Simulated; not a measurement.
# CdTe: single-point calculation

- system: CdTe (C2, 2 atoms in the cell)
- method: DFT PBE, scalar-relativistic, plane waves, PAW, PAW set soft_1, no spin polarisation

The structure derives from an entry of the Crystallography Open Database. Figures and captions count atoms from 1; the log counts them from 0 in places.

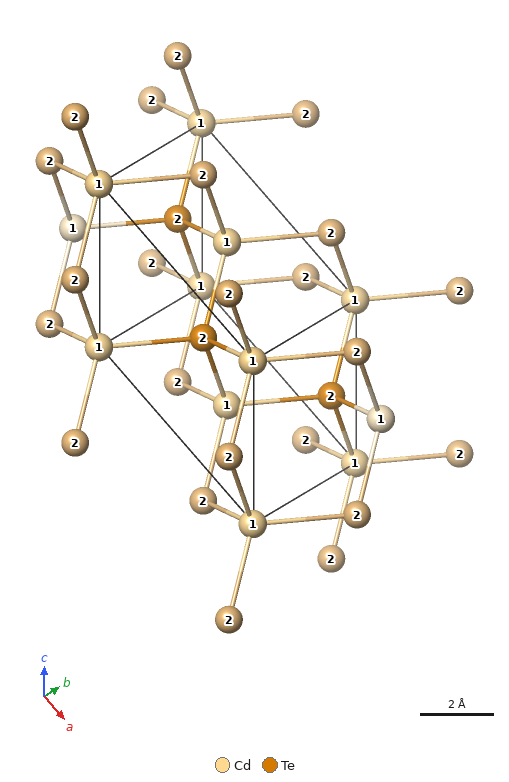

Fig. 1: The structure as given in the input (ball-and-stick view of the cell 2 times as large as that of the calculation, set on its symmetry axes, seen slightly off an axis; neighbours outside the cell are drawn fainter; atoms are numbered from 1 in the order of the input). Near neighbours in the crystal (not all of them lie inside the picture): Cd has 4 Te at 2.80 to 2.94 Å; Te has 4 Cd at 2.80 to 2.94 Å.

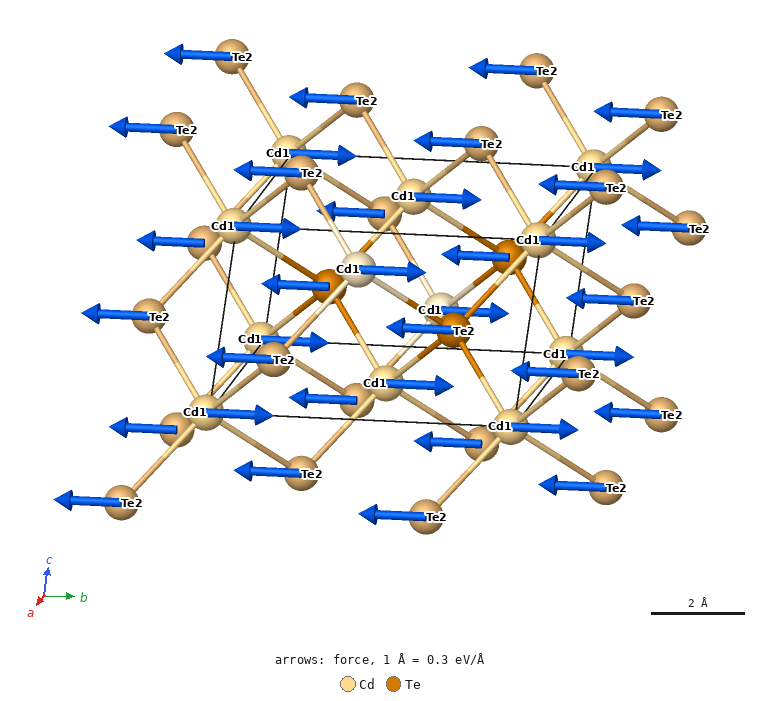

Fig. 2: Forces on the atoms as blue arrows (ball-and-stick view of the cell 2 times as large as that of the calculation, set on its symmetry axes, seen slightly off an axis; neighbours outside the cell are drawn fainter; atoms are numbered from 1 in the order of the input). The largest act on Cd1 (0.45 eV/Å); Te2 (0.45 eV/Å). The geometry is not a stationary point of this energy.

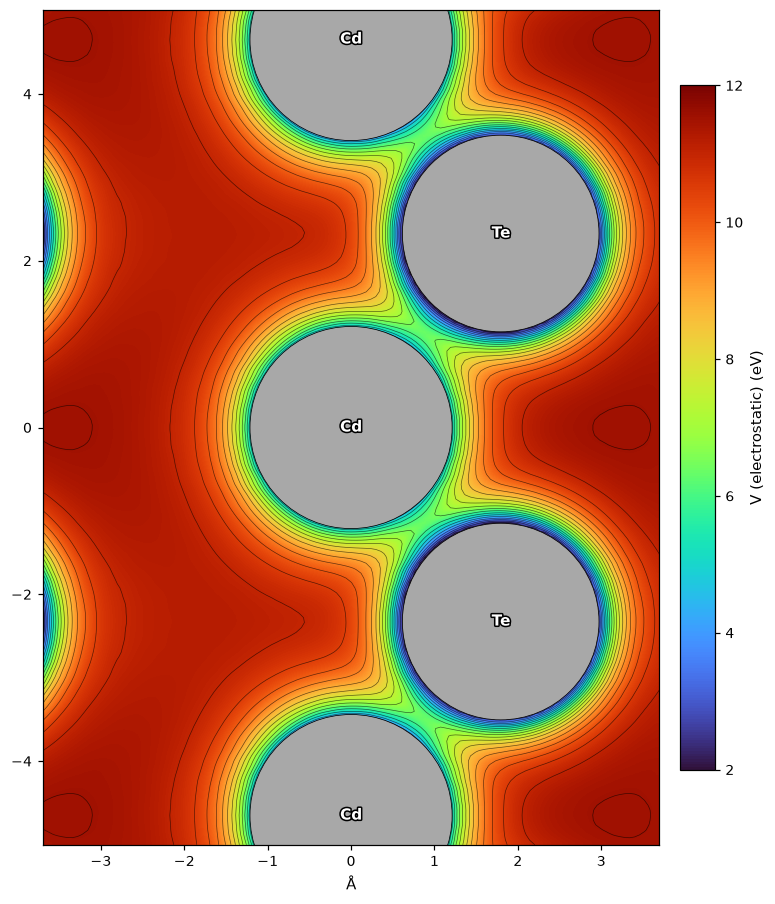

Fig. 3: Electrostatic potential energy of an electron on the (101̄) plane of the conventional cell. Grey discs, where drawn, cover atomic cores. The section cuts through Cd and Te sites. Outside the cores the potential energy rises away from the atoms and is highest about 2.8 Å from the nearest atoms; outside the discs it spans about 9 eV, and its zero is arbitrary. In a PAW calculation such maps are meaningful between the atoms, not at the nuclei.

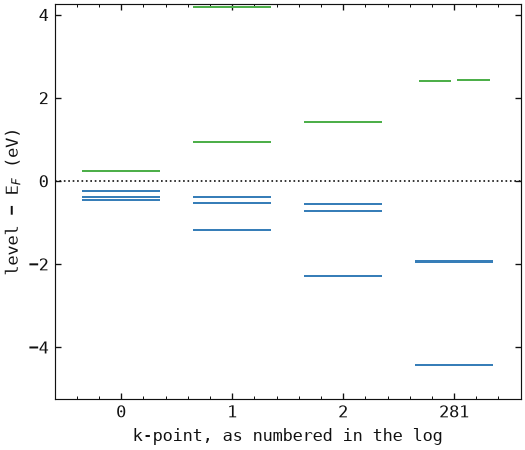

Fig. 4: Kohn–Sham levels near the Fermi level (dotted) at the few k-points that the log prints; levels within 0.02 eV of each other stand side by side. Among these points the highest filled and lowest empty levels are 0.49 eV apart, which is the gap on the mesh.

These pictures come from the run below.

**Input**
```yaml
crystal:
  lattice:
    - [0.0, 3.2317796822, 3.3474249161]
    - [3.3474249161, 0.0, 3.3474249161]
    - [3.3474249161, 3.2317796822, 0.0]
  atoms:
    - { symbol: Cd, position: [0.0095651802, -0.0095651802, -0.0095651802] }
    - { symbol: Te, position: [0.7415731962, 0.7584268038, 0.7584268038] }
basis:
  ecutwfc: 420
kpoints:
  mp_grid: { grid: [10, 10, 10] }
hamiltonian:
  xc: pbe
  pseudopotentials: { kind: paw, paw: { folder: soft_1 } }
scf:
  occupations: { method: gaussian, width: 0.05 }
output:
  forces: true
  stress: true
  eigenvalues: true
  write_density: true
  write_potential: true
  elf: true
  volumetric_format: npy
```

Run as:
```bash
dft run input.yaml --threads 1 --pin off --max-ram 2048MiB --backend cpu --events-out ev --progress --plain --runs-dir out
```

**The program's output**
```
Engine: dft, x86_64-unknown-linux-gnu
Pseudopotentials: kind: paw
Pseudopotential: Cd, paw, valence charge 20, recommended cutoff 420 eV (normal), [file]
Pseudopotential: Te, paw, valence charge 16, recommended cutoff 420 eV (normal), [file]
Functional definition: PBE
  parameter kappa = 0.804
  parameter beta = 0.06672455060314922
  exchange = pbe_x(kappa = kappa, mu = beta*pi^2/3)
  correlation = pbe_c(beta = beta)
Crystal: 2 atoms, lattice volume = 72.426 Å³
Basis set: ecut = 420 eV, 1419 PW (Γ), exchange–correlation on 64×64×64 points (8 copies of the dense FFT grid, shifted against one another)
Bands: 22, of which v1, the nominal top of the filled ones, is band 18 counted from 1 (17 counted from 0)
Symmetry: 2 space group operations
Space group: C2 (ITA 5), of the structure as read, at distance tolerance 4.2e-5 Å
k-points: 282 of 1000 (time reversal used)
Non-local potential: Cd, projectors of the file, l = 0: 3, l = 1: 2, l = 2: 2, l = 3: 1
Non-local potential: Te, projectors of the file, l = 0: 2, l = 1: 2, l = 2: 2, l = 3: 1
PAW form: soft (Blöchl's): semilocal exchange-correlation on the pseudo side does not see the compensation charge
PAW one-centre angular grid: Cd, 590 points (default); XC on 64 Gauss nodes
PAW one-centre angular grid: Te, 590 points (default); XC on 64 Gauss nodes
Initial density: superposition of atomic densities (chi_scale 0.1, normalization cell, long waves kept (reshape's long-wave potential 0.00 eV rms))
Initial wavefunctions: pseudopotential atomic-orbital guess
Functional: x = pbe(κ = 0.804, μ = 0.2195149727645171), c = pbe(β = 0.06672455060314922)
SCF iter   1: F=—  HF=-15235.506380 eV  |F-HF|=—  |Δ(HF+E_count)|=         —  Δρ=2.09e-2  dr2=2.21e-1  ethr=3.10e-3  ⟨swp⟩=7.2  Hψ=31332  notcnv=0
preconditioner: auto → none  [insulator: Δε(μ)=0.392 eV  Ē_g=11.351 eV  σ=0.050 eV  W_gap=1.00  n_scr=14 (ndim 8)  ℏωp=18.5 eV  f_vac=0.179  D(μ)=0.00/eV (n_scr^D=0)  ε∞_Penn≈3.7]
SCF iter   2: F=—  HF=-15235.475056 eV  |F-HF|=—  |Δ(HF+E_count)|=   3.13e-2  Δρ=8.56e-3  dr2=4.59e-2  ethr=6.14e-4  ⟨swp⟩=4.0  Hψ=15679  notcnv=0
SCF iter   3: F=—  HF=-15235.476168 eV  |F-HF|=—  |Δ(HF+E_count)|=   1.11e-3  Δρ=4.26e-3  dr2=8.38e-3  ethr=1.27e-4  ⟨swp⟩=2.1  Hψ=9631  notcnv=0
SCF iter   4: F=—  HF=-15235.477115 eV  |F-HF|=—  |Δ(HF+E_count)|=   9.47e-4  Δρ=5.61e-4  dr2=8.82e-5  ethr=2.33e-5  ⟨swp⟩=2.3  Hψ=12719  notcnv=0
SCF iter   5: F=—  HF=-15235.477177 eV  |F-HF|=—  |Δ(HF+E_count)|=   6.18e-5  Δρ=9.98e-5  dr2=3.94e-6  ethr=2.45e-7  ⟨swp⟩=2.7  Hψ=11040  notcnv=0
SCF iter   6: F=—  HF=-15235.477179 eV  |F-HF|=—  |Δ(HF+E_count)|=   1.99e-6  Δρ=2.75e-5  dr2=5.35e-7  ethr=1.09e-8  ⟨swp⟩=2.0  Hψ=10152  notcnv=0
SCF iter   7: F=-15235.477179 eV  HF=-15235.477179 eV  |F-HF|=1.16e-8  |Δ(HF+E_count)|=   8.06e-8  Δρ=3.31e-6  dr2=9.57e-9  ethr=2.78e-10  ⟨swp⟩=11.9  Hψ=48295  notcnv=0
SCF 1 converged in 7 iterations: F = -15235.477179 eV  dr2 = 9.57e-9
  greatest PAW one-centre occupation: 1.000 electrons in one spin orbital (limit 2), on the Cd atom at site 0 (counted from 0), in its partial waves of l = 0
SCF converged after 7 iterations
Free energy (F): -15235.477179 eV
Harris-Foulkes:  -15235.477179 eV  (|F-HF|=1.16e-8)
Internal energy: -15235.477179 eV  (E = F + TS)
E sigma→0 (E₀):  -15235.477179 eV
Fermi energy:    6.950805 eV
--- Per-component energies (eV) ---
  E_band       = -815.444573
  E_kinetic    = 611.991802
  E_local      = -5946.770066  (includes V_loc(G=0)·N_el)
  E_nonlocal   = 186.359521
  E_hartree    = 2792.916700
  E_xc         = -278.254579
  E_vxc        = -297.005051  (∫ρ·V_xc dr)
  E_paw        = -8771.915805  (= ΣΔE_a)
  E_vpaw       = -955.849030  (= ΣTr[D̂ρ^β])
  E_aug_tail   = 0.000423  (compensation charges beyond the density's cutoff)
  E_ewald      = -3829.805175
  E_smearing   = -0.000000  (= −TS)
  E_closure    = 0.000000  (closes the sum)
  Σ components = -15235.477179   (vs F -15235.477179, Δ=0.00e0)
--- Forces (eV/Å), atoms counted from 1 ---
  atom   1  Cd     0.45021966     0.00000000     0.00000000
  atom   2  Te    -0.45021374     0.00000000     0.00000000
  max |Σ_I F_I| component: 5.93e-6 eV/Å
--- Stress (GPa, compression-positive) ---
       -0.091147       0.000000      -0.000000
        0.000000       0.606481       1.240696
       -0.000000       1.240696       0.088279
  P = ⅓ Tr σ = 0.2012 GPa (2.012 kbar)
--- Band table (eV; the first three rows and the last of 282) ---
  k-point 0: bands = ["-95.3983", "-56.4587", "-56.4526", "-56.4524", "-29.2986", "-29.2959", "-29.2769", "-29.2712", "-29.2665", "-4.2511", "-1.5398", "-1.4937", "-1.4526", "-1.2807", "-1.2763", "6.4946", "6.5721", "6.7072", "7.1944", "11.2068", "11.2580", "11.3600"]
  k-point 1: bands = ["-95.3983", "-56.4587", "-56.4526", "-56.4524", "-29.2986", "-29.2959", "-29.2769", "-29.2712", "-29.2665", "-4.2193", "-1.5336", "-1.4866", "-1.4299", "-1.2808", "-1.2758", "5.7630", "6.4231", "6.5595", "7.8938", "11.1318", "11.3646", "11.5020"]
  k-point 2: bands = ["-95.3983", "-56.4587", "-56.4527", "-56.4524", "-29.2985", "-29.2959", "-29.2769", "-29.2712", "-29.2664", "-4.1361", "-1.5182", "-1.4741", "-1.3523", "-1.2806", "-1.2715", "4.6551", "6.2361", "6.3944", "8.3609", "11.3612", "11.5853", "11.8248"]
  k-point 281: bands = ["-95.3983", "-56.4588", "-56.4527", "-56.4525", "-29.2987", "-29.2956", "-29.2769", "-29.2713", "-29.2661", "-3.8043", "-1.3644", "-1.3642", "-1.3571", "-1.2546", "-0.8725", "2.5267", "4.9873", "5.0204", "9.3613", "9.3766", "14.9990", "15.2867"]
```

**Key numbers**

```tsv
quantity	value
outcome	converged
space group (tolerance 0.01 Å)	C2 (5)
electrons treated	36
free energy	−15235.4772 eV
Fermi energy	6.951 eV
gap on the k-point mesh	0.49 eV
pressure	0.20 GPa
largest force (length of the vector)	0.450 eV/Å
hardware	1 thread of AMD EPYC (Zen 3), 32 GiB of memory available, shared host
wall time	36 s
peak memory	0.69 GiB
```
